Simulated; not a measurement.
# Ge4F: the cost of one run

Computed with an electronic-structure code (DFT PBE, scalar-relativistic, plane waves, PAW, unless a step's input says otherwise).

2 further runs of the same task are left out: 2 set aside as unsound or not needed.

## Step 1: The starting structure

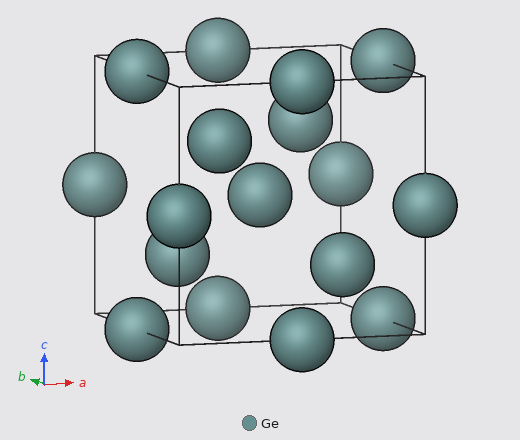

Start, viewed slightly off an axis; germanium teal. The cell drawn here is the conventional one.

As a file:

```cif
data_structure
_symmetry_space_group_name_H-M 'P 1'
_symmetry_Int_Tables_number 1
_cell_length_a 4.0005
_cell_length_b 4.0005
_cell_length_c 4.0005
_cell_angle_alpha 60.000
_cell_angle_beta 60.000
_cell_angle_gamma 60.000
_cell_volume 45.27
loop_
_atom_site_label
_atom_site_type_symbol
_atom_site_fract_x
_atom_site_fract_y
_atom_site_fract_z
_atom_site_occupancy
Ge1 Ge 0.50000 0.50000 0.50000 1
Ge2 Ge 0.75000 0.75000 0.75000 1
```

The structure comes from the Crystallography Open Database.

## Step 6: Setting up the map

Atoms count from 1 in the order of the input.

F is moved over the surface cell; relaxed at each place: the height of the adsorbate's atoms; substrate rigid; the origin of the map has the adsorbate above Ge4.

First coordinate, position of F5 along the first surface vector, from above Ge4: 8 values from 0.000 to 0.875, periodic. Second coordinate, position of F5 along the second surface vector, from above Ge4: 8 values from 0.000 to 0.875, periodic.

Relaxed at each point: the height of the adsorbate's atoms; substrate rigid. Points are written as (first, second).

The two vectors of the plane (Å): (4.074, 0.000, 0.000); (0.000, 4.074, 0.000).

(The set-up runs are not shown.)

## Step 7: Point (0/8, 0/8) of the map's two axes

Input file input.yaml:

```yaml
crystal:
  lattice:
    - [4.0740542166, 0.0, 0.0]
    - [0.0, 4.0740542166, 0.0]
    - [0.0, 0.0, 19.855756853]
  atoms:
    - { symbol: Ge, position: [0.0, 0.5, 0.2014529101] }
    - { symbol: Ge, position: [0.0, 0.0, 0.2739958855] }
    - { symbol: Ge, position: [0.5, 0.0, 0.3493666166] }
    - { symbol: Ge, position: [0.5, 0.5, 0.4208228835] }
    - { symbol: F, position: [0.5, 0.5, 0.5104694285] }
basis:
  ecutwfc: 420
kpoints:
  mp_grid: { grid: [7, 7, 1] }
hamiltonian:
  xc: pbe
  pseudopotentials: { kind: paw, paw: { folder: soft_1 } }
scf:
  occupations: { method: gaussian, width: 0.1 }
output:
  forces: true
  eigenvalues: true
relax:
  adjacent_minimum: "off"
  f_tol: 0.025
  max_steps: 16
  constraints: [{ sites: [0, 1, 2, 3] }, { sites: [4], fix: xy }]
efield:
  axis: 3
  dipole_correction: true
  ramp_width: 0.04
```

Command:

```sh
$ dft run input.yaml --threads 2 --pin off --max-ram 6144MiB --backend cpu --events-out ev --progress --plain --runs-dir out
```

Q: Estimate wall time and peak memory on 2 threads of Intel Xeon Platinum 8488C (Sapphire Rapids), shared host.

About 27 s, with a peak of 0.62 GiB.
